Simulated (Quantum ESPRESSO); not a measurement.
**E(M) of CePb3**

Wanted: E(M) for CePb3 from a parallel start.

Calculated with Quantum ESPRESSO 7.5; PBE; plane waves with SSSP 1.3 efficiency PBE potentials, no spin-orbit coupling.

The database entry behind the starting cell is an old determination (1935), so it need not match the best structure at ambient conditions.

### 1. Set-up

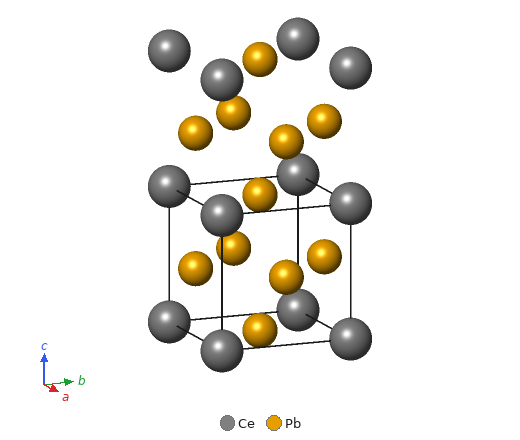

Start, viewed slightly off an axis; cerium grey, lead orange. 1×1×2 cells are drawn. Some periodic images of atoms are drawn too.

The cell comes from the Crystallography Open Database.

### 2. The free run

ASE passes magmoms on as starting_magnetization. pw.x reads values of 1 or more as Bohr magnetons; where all are smaller, it reads them as fractions of the valence charge.

The input, pw.py:

```python
from ase import Atoms
from ase.calculators.espresso import Espresso, EspressoProfile

atoms = Atoms(['Ce', 'Pb', 'Pb', 'Pb'],
    cell=[[4.864, 0.0, 0.0],
         [0.0, 4.864, 0.0],
         [0.0, 0.0, 4.864]],
    scaled_positions=[[0.0, 0.0, 0.0],
         [0.0, 0.5, 0.5],
         [0.5, 0.0, 0.5],
         [0.5, 0.5, 0.0]],
    pbc=True,
    magmoms=[1.0, 0.0, 0.0, 0.0])
input_data = {
    'control': {'calculation': 'scf', 'prefix': 'pwscf', 'outdir': './tmp', 'disk_io': 'nowf'},
    'system': {'ecutwfc': 50.0, 'ecutrho': 300.0, 'nbnd': 37, 'occupations': 'smearing', 'smearing': 'fd', 'degauss': 0.00734986, 'nspin': 2},
    'electrons': {'conv_thr': 8e-09, 'electron_maxstep': 150, 'mixing_beta': 0.3},
}
atoms.calc = Espresso(
    profile=EspressoProfile(command='mpirun -n 2 pw.x -nk 2', pseudo_dir='pseudo'),
    pseudopotentials={'Pb': 'Pb.pbe-dn-kjpaw_psl.0.2.2.UPF', 'Ce': 'Ce.paw.z_12.atompaw.wentzcovitch.v1.2.upf'},
    input_data=input_data,
    kpts=(4, 4, 4),
    koffset=(0, 0, 0))
atoms.get_potential_energy()
energy = atoms.calc.results['free_energy']
print(f'free energy: {energy:.6f} eV')
print('site moments (muB):', atoms.get_magnetic_moments().round(3))
```

Command:

```bash
> OMP_NUM_THREADS=1 python3 pw.py > pw.log
```

Output:

```text
free energy: -42093.474878 eV
site moments (muB): [0.801 0.022 0.022 0.022]

--- espresso.pwo ---
Program PWSCF v.7.5 starts

Warning: card &CELL ignored
Warning: card &FCP ignored
Warning: card &RISM ignored

     file Ce.paw.z_12.atompaw.wentzcovitch.v1.2.upf: wavefunction(s)  6S 0P 5D 0D 4F 0F renormalized
     file Pb.pbe-dn-kjpaw_psl.0.2.2.UPF: wavefunction(s)  6S renormalized
     Message from routine setup:
     using ibrav=0 with symmetry is DISCOURAGED, use correct ibrav instead

     K-points division:     npool     =       2
     Subspace diagonalization in iterative solution of the eigenvalue problem:

     G-vector sticks info
     --------------------
     sticks:   dense  smooth     PW     G-vecs:    dense   smooth      PW
     Sum        2025    1353    401                68243    37193    5887

     Using Slab Decomposition

     bravais-lattice index     =            0
     lattice parameter (alat)  =       9.1916  a.u.
     unit-cell volume          =     776.5641 (a.u.)^3
     number of atoms/cell      =            4
     number of atomic types    =            2
     number of electrons       =        54.00
     number of Kohn-Sham states=           37
     kinetic-energy cutoff     =      50.0000  Ry
     charge density cutoff     =     300.0000  Ry
     scf convergence threshold =      8.0E-09
     mixing beta               =       0.3000
     number of iterations used =            8  plain     mixing
     Exchange-correlation= SLA  PW   PBX  PBC
                           (   1   4   3   4   0   0   0)

     celldm(1)=   9.191628  celldm(2)=   0.000000  celldm(3)=   0.000000
     celldm(4)=   0.000000  celldm(5)=   0.000000  celldm(6)=   0.000000

     crystal axes: (cart. coord. in units of alat)
               a(1) = (   1.000000   0.000000   0.000000 )
               a(2) = (   0.000000   1.000000   0.000000 )
               a(3) = (   0.000000   0.000000   1.000000 )

     reciprocal axes: (cart. coord. in units 2 pi/alat)
               b(1) = (  1.000000  0.000000  0.000000 )
               b(2) = (  0.000000  1.000000  0.000000 )
               b(3) = (  0.000000  0.000000  1.000000 )

     PseudoPot. # 1 for Ce read from file:
     Ce.paw.z_12.atompaw.wentzcovitch.v1.2.upf
     Pseudo is Projector augmented-wave + core cor, Zval = 12.0
     Generated using ATOMPAW code
     Shape of augmentation charge: BESSEL
     Using radial grid of 1102 points,  8 beta functions with:
                l(1) =   0
                l(2) =   0
                l(3) =   1
                l(4) =   1
                l(5) =   2
                l(6) =   2
                l(7) =   3
                l(8) =   3
     Q(r) pseudized with 0 coefficients

     PseudoPot. # 2 for Pb read from file:
     Pb.pbe-dn-kjpaw_psl.0.2.2.UPF
     Pseudo is Projector augmented-wave + core cor, Zval = 14.0
     Generated using "atomic" code by A. Dal Corso  v.5.0.99 svn rev. 10869
     Shape of augmentation charge: PSQ
     Using radial grid of 1281 points,  6 beta functions with:
                l(1) =   0
                l(2) =   0
                l(3) =   1
                l(4) =   1
                l(5) =   2
                l(6) =   2
     Q(r) pseudized with 0 coefficients

     atomic species   valence    mass     pseudopotential
     Ce               12.00   140.11600     Ce( 1.00)
     Pb               14.00   207.20000     Pb( 1.00)

     Starting magnetic structure
     atomic species   magnetization
     Ce              0.083
     Pb              0.000

     48 Sym. Ops., with inversion, found

   Cartesian axes

     site n.     atom                  positions (alat units)
         1        Ce     tau(   1) = (   0.0000000   0.0000000   0.0000000  )
         2        Pb     tau(   2) = (   0.0000000   0.5000000   0.5000000  )
         3        Pb     tau(   3) = (   0.5000000   0.0000000   0.5000000  )
         4        Pb     tau(   4) = (   0.5000000   0.5000000   0.0000000  )

     number of k points=    10  Fermi-Dirac smearing, width (Ry)=  0.0073
                       cart. coord. in units 2pi/alat
        k(    1) = (   0.0000000   0.0000000   0.0000000), wk =   0.0156250
        k(    2) = (   0.0000000   0.0000000   0.2500000), wk =   0.0937500
        k(    3) = (   0.0000000   0.0000000  -0.5000000), wk =   0.0468750
        k(    4) = (   0.0000000   0.2500000   0.2500000), wk =   0.1875000
        k(    5) = (   0.0000000   0.2500000  -0.5000000), wk =   0.1875000
        [... 5 further k-points ...]

     Dense  grid:    68243 G-vectors     FFT dimensions: (  54,  54,  54)

     Smooth grid:    37193 G-vectors     FFT dimensions: (  45,  45,  45)

     Generating pointlists ...
     new r_m :   0.2917 (alat units)  2.6810 (a.u.) for type    1
     new r_m :   0.2917 (alat units)  2.6810 (a.u.) for type    2

     Initial potential from superposition of free atoms

     starting charge      53.9860, renormalised to      54.0000
     Starting wfcs are   59 randomized atomic wfcs
     Checking if some PAW data can be deallocated...

     Self-consistent Calculation

     iteration #  1     ecut=    50.00 Ry     beta= 0.30
     Davidson diagonalization with overlap
     ethr =  1.00E-02,  avg # of iterations =  2.0

     total energy              =   -3092.03005775 Ry
     estimated scf accuracy    <       3.62094775 Ry

     total magnetization       =     3.29 Bohr mag/cell
     absolute magnetization    =     3.33 Bohr mag/cell

     iteration #  2     ecut=    50.00 Ry     beta= 0.30
     Davidson diagonalization with overlap
     ethr =  6.71E-03,  avg # of iterations =  7.5

     total energy              =   -3094.11915092 Ry
     estimated scf accuracy    <       3.46705581 Ry

     total magnetization       =     0.13 Bohr mag/cell
     absolute magnetization    =     0.15 Bohr mag/cell

     iteration #  3     ecut=    50.00 Ry     beta= 0.30
     Davidson diagonalization with overlap
     ethr =  6.42E-03,  avg # of iterations =  1.6

     total energy              =   -3093.90303161 Ry
     estimated scf accuracy    <       1.71734126 Ry

     total magnetization       =     0.17 Bohr mag/cell
     absolute magnetization    =     0.17 Bohr mag/cell

     [... further iterations left out ...]

     iteration # 30     ecut=    50.00 Ry     beta= 0.30
     Davidson diagonalization with overlap
     ethr =  6.24E-11,  avg # of iterations =  2.0

     negative rho (up, down):  0.000E+00 1.710E-04

     total energy              =   -3093.81361018 Ry
     estimated scf accuracy    <       0.00000015 Ry

     total magnetization       =     0.95 Bohr mag/cell
     absolute magnetization    =     0.95 Bohr mag/cell

     iteration # 31     ecut=    50.00 Ry     beta= 0.30
     Davidson diagonalization with overlap
     ethr =  6.24E-11,  avg # of iterations =  5.1

     negative rho (up, down):  0.000E+00 1.714E-04

     total energy              =   -3093.81361019 Ry
     estimated scf accuracy    <       0.00000001 Ry

     total magnetization       =     0.95 Bohr mag/cell
     absolute magnetization    =     0.95 Bohr mag/cell

     iteration # 32     ecut=    50.00 Ry     beta= 0.30
     Davidson diagonalization with overlap
     ethr =  2.07E-11,  avg # of iterations =  5.5

     negative rho (up, down):  0.000E+00 1.708E-04

     total energy              =   -3093.81361020 Ry
     estimated scf accuracy    <       0.00000005 Ry

     total magnetization       =     0.95 Bohr mag/cell
     absolute magnetization    =     0.95 Bohr mag/cell

     iteration # 33     ecut=    50.00 Ry     beta= 0.30
     Davidson diagonalization with overlap
     ethr =  2.07E-11,  avg # of iterations =  4.2

     negative rho (up, down):  0.000E+00 1.708E-04

     Magnetic moment per site  (integrated on atomic sphere of radius R)
     atom   1 (R=0.292)  charge=  9.9695  magn=  0.8014
     atom   2 (R=0.292)  charge= 12.8183  magn=  0.0215
     atom   3 (R=0.292)  charge= 12.8183  magn=  0.0215
     atom   4 (R=0.292)  charge= 12.8183  magn=  0.0215

     End of self-consistent calculation

     [... lines left out ...]
     the Fermi energy is    12.7666 ev

!    total energy              =   -3093.81361020 Ry
     total all-electron energy =   -125774.399007 Ry
     estimated scf accuracy    <          7.0E-09 Ry
     smearing contrib. (-TS)   =      -0.01582091 Ry
     internal energy E=F+TS    =   -3093.79778929 Ry

     The total energy is F=E-TS. E is the sum of the following terms:
     one-electron contribution =     -78.88154048 Ry
     hartree contribution      =      86.72675138 Ry
     xc contribution           =    -147.03739933 Ry
     ewald contribution        =    -364.36731634 Ry
     one-center paw contrib.   =   -2590.23828453 Ry

     total magnetization       =     0.95 Bohr mag/cell
     absolute magnetization    =     0.95 Bohr mag/cell

     convergence has been achieved in  33 iterations

=------------------------------------------------------------------------------=
   JOB DONE.
=------------------------------------------------------------------------------=
```

Elapsed: 3 min, on 2 MPI ranks of Arm Neoverse V2, shared host; peak memory 0.92 GiB.

Spin moment in the atom's sphere by atom:

```csv
atom,spin moment in the atom's sphere (μB)
Ce1,0.801
Pb2,0.021
Pb3,0.021
Pb4,0.021
```

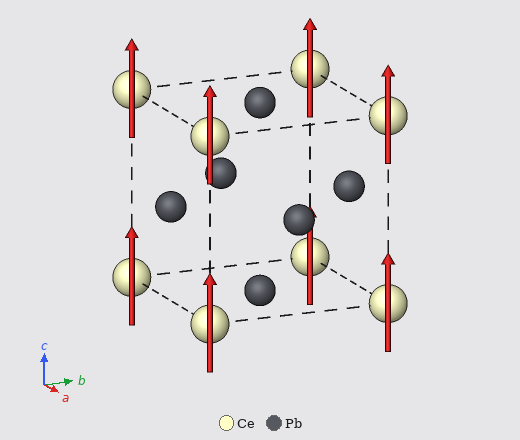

Spin moment in the atom's sphere as arrows, the longest 0.801 μB. Up and down stand for the sign. Arrows give size and sign along the axis of quantisation, drawn up and down the page. Some periodic images of atoms are drawn too.

Numbers from this step:

- smearing term TS: 0.2153 eV
- magnetization: 0.948 μB
- absolute magnetization: 0.952 μB
- final state: ferromagnetic

### 3. Moment fixed at 0 μB

The two spin channels are filled to separate Fermi energies, so that the total moment meets the target. Half of the up one less the down one is the slope dE/dM.

pw.py, as its differences from that of step 2:

```diff
@@ -12,6 +12,6 @@
     pbc=True,
-    magmoms=[1.0, 0.0, 0.0, 0.0])
+    magmoms=[0.05, 0.0, 0.0, 0.0])
 input_data = {
     'control': {'calculation': 'scf', 'prefix': 'pwscf', 'outdir': './tmp', 'disk_io': 'nowf'},
-    'system': {'ecutwfc': 50.0, 'ecutrho': 300.0, 'nbnd': 37, 'occupations': 'smearing', 'smearing': 'fd', 'degauss': 0.00734986, 'nspin': 2},
+    'system': {'ecutwfc': 50.0, 'ecutrho': 300.0, 'nbnd': 37, 'occupations': 'smearing', 'smearing': 'fd', 'degauss': 0.00734986, 'nspin': 2, 'tot_magnetization': 0.0},
     'electrons': {'conv_thr': 8e-09, 'electron_maxstep': 150, 'mixing_beta': 0.3},
```

The input, espresso.pwi:

```
&CONTROL
   calculation      = 'scf'
   outdir           = './tmp'
   prefix           = 'pwscf'
   disk_io          = 'nowf'
   pseudo_dir       = 'pseudo'
/
&SYSTEM
   nbnd             = 37
   tot_magnetization = 0.0
   ecutwfc          = 50.0
   ecutrho          = 300.0
   occupations      = 'smearing'
   degauss          = 0.00734986
   smearing         = 'fd'
   nspin            = 2
   starting_magnetization(1) = 0.05
   starting_magnetization(2) = 0.0
   ntyp             = 2
   nat              = 4
   ibrav            = 0
/
&ELECTRONS
   electron_maxstep = 150
   conv_thr         = 8e-09
   mixing_beta      = 0.3
/
&IONS
/
&CELL
/
&FCP
/
&RISM
/
ATOMIC_SPECIES
Ce  140.116 Ce.paw.z_12.atompaw.wentzcovitch.v1.2.upf
Pb  207.2 Pb.pbe-dn-kjpaw_psl.0.2.2.UPF

K_POINTS automatic
4 4 4  0 0 0

CELL_PARAMETERS angstrom
4.86400000000000 0.00000000000000 0.00000000000000
0.00000000000000 4.86400000000000 0.00000000000000
0.00000000000000 0.00000000000000 4.86400000000000

ATOMIC_POSITIONS angstrom
Ce  0.0000000000 0.0000000000 0.0000000000  
Pb  0.0000000000 2.4320000000 2.4320000000  
Pb  2.4320000000 0.0000000000 2.4320000000  
Pb  2.4320000000 2.4320000000 0.0000000000
```

Command:

```bash
> OMP_NUM_THREADS=1 python3 pw.py > pw.log
```

Output:

```text
     [... lines left out ...]
free energy: -42093.458461 eV
site moments (muB): [ 0. -0. -0. -0.]
--- espresso.pwo ---
Program PWSCF v.7.5 starts
     [... lines left out ...]
     number of atoms/cell      =            4
     [... lines left out ...]
     number of electrons       =        54.00 (up:  27.00, down:  27.00)
     number of Kohn-Sham states=           37
     kinetic-energy cutoff     =      50.0000  Ry
     charge density cutoff     =     300.0000  Ry
     scf convergence threshold =      8.0E-09
     [... lines left out ...]
     48 Sym. Ops., with inversion, found
     [... lines left out ...]
     number of k points=    10  Fermi-Dirac smearing, width (Ry)=  0.0073
     [... lines left out ...]
     iteration # 53     ecut=    50.00 Ry     beta= 0.30
     [... lines left out ...]
     Magnetic moment per site  (integrated on atomic sphere of radius R)
     atom   1 (R=0.292)  charge=  9.9626  magn=  0.0000
     atom   2 (R=0.292)  charge= 12.8184  magn= -0.0000
     atom   3 (R=0.292)  charge= 12.8184  magn= -0.0000
     atom   4 (R=0.292)  charge= 12.8184  magn= -0.0000
     [... lines left out ...]
     the spin up/dw Fermi energies are    12.7363   12.7364 ev
!    total energy              =   -3093.81240356 Ry
     [... lines left out ...]
     estimated scf accuracy    <          3.5E-09 Ry
     smearing contrib. (-TS)   =      -0.01704363 Ry
     [... lines left out ...]
     total magnetization       =     0.00 Bohr mag/cell
     absolute magnetization    =     0.00 Bohr mag/cell
     convergence has been achieved in  53 iterations
```

It took 4.4 min on 2 MPI ranks; peak memory 0.92 GiB.

Numbers from this step:

```
magnetization                                 : 0 μB
absolute magnetization                        : 0 μB
half the difference of the two Fermi energies : 0 meV
largest moment                                : 0 μB
```

### 4. Moment fixed at 0.258 μB

pw.py, as its differences from that of step 3:

```diff
@@ -12,6 +12,6 @@
     pbc=True,
-    magmoms=[0.05, 0.0, 0.0, 0.0])
+    magmoms=[0.258, 0.0, 0.0, 0.0])
 input_data = {
     'control': {'calculation': 'scf', 'prefix': 'pwscf', 'outdir': './tmp', 'disk_io': 'nowf'},
-    'system': {'ecutwfc': 50.0, 'ecutrho': 300.0, 'nbnd': 37, 'occupations': 'smearing', 'smearing': 'fd', 'degauss': 0.00734986, 'nspin': 2, 'tot_magnetization': 0.0},
+    'system': {'ecutwfc': 50.0, 'ecutrho': 300.0, 'nbnd': 37, 'occupations': 'smearing', 'smearing': 'fd', 'degauss': 0.00734986, 'nspin': 2, 'tot_magnetization': 0.258},
     'electrons': {'conv_thr': 8e-09, 'electron_maxstep': 150, 'mixing_beta': 0.3},
```

Command:

```bash
> OMP_NUM_THREADS=1 python3 pw.py > pw.log
```

Output:

```text
     [... lines left out ...]
free energy: -42093.461188 eV
site moments (muB): [ 0.273 -0.005 -0.005 -0.005]
--- espresso.pwo ---
Program PWSCF v.7.5 starts
     [... lines left out ...]
     number of atoms/cell      =            4
     [... lines left out ...]
     number of electrons       =        54.00 (up:  27.13, down:  26.87)
     number of Kohn-Sham states=           37
     kinetic-energy cutoff     =      50.0000  Ry
     charge density cutoff     =     300.0000  Ry
     scf convergence threshold =      8.0E-09
     [... lines left out ...]
     48 Sym. Ops., with inversion, found
     [... lines left out ...]
     number of k points=    10  Fermi-Dirac smearing, width (Ry)=  0.0073
     [... lines left out ...]
     iteration # 38     ecut=    50.00 Ry     beta= 0.30
     [... lines left out ...]
     Magnetic moment per site  (integrated on atomic sphere of radius R)
     atom   1 (R=0.292)  charge=  9.9632  magn=  0.2734
     atom   2 (R=0.292)  charge= 12.8184  magn= -0.0051
     atom   3 (R=0.292)  charge= 12.8184  magn= -0.0051
     atom   4 (R=0.292)  charge= 12.8184  magn= -0.0051
     [... lines left out ...]
     the spin up/dw Fermi energies are    12.7194   12.7592 ev
!    total energy              =   -3093.81260401 Ry
     [... lines left out ...]
     estimated scf accuracy    <          7.9E-09 Ry
     smearing contrib. (-TS)   =      -0.01696856 Ry
     [... lines left out ...]
     total magnetization       =     0.26 Bohr mag/cell
     absolute magnetization    =     0.30 Bohr mag/cell
     convergence has been achieved in  38 iterations
```

Run time: 3.3 min. Hardware: 2 MPI ranks; peak memory 0.93 GiB.

Spin moment in the atom's sphere by atom:

```csv
atom,spin moment in the atom's sphere (μB)
Ce1,0.273
Pb2,-0.005
Pb3,-0.005
Pb4,-0.005
```

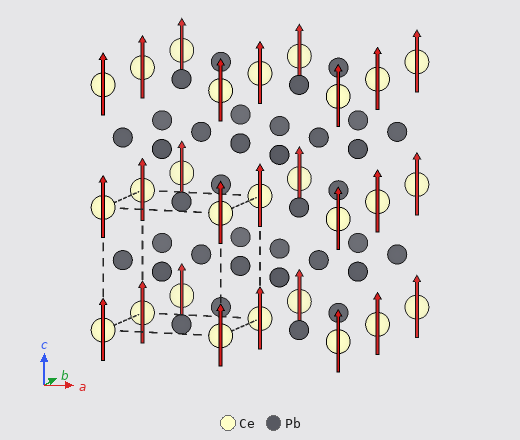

Spin moment in the atom's sphere as arrows, the longest 0.273 μB. Up and down stand for the sign. Arrows give size and sign along the axis of quantisation, drawn up and down the page. 2×2×2 cells are drawn. Some periodic images of atoms are drawn too.

Read from the output:

```
magnetization                                 : 0.258 μB
absolute magnetization                        : 0.305 μB
half the difference of the two Fermi energies : -19.9 meV
```

(Part 1 of 2 ends here.)

[Logs and program files are shortened in this print: banners, set-up blocks, solver, clock and traceback lines can be left out without a mark of their own.]

[Logs are printed without paths, hosts, clocks, repeated set-up lines and the standing remarks that a program may print on its own settings, such as how far it seeks lower states.]

[Hosts, paths, dates, database ids (printed as entryN), source tags and the programs' standing remarks are cut or masked in the printed files.]

[Where a cell is said to come from a database of computed structures, the database is the Materials Project.]
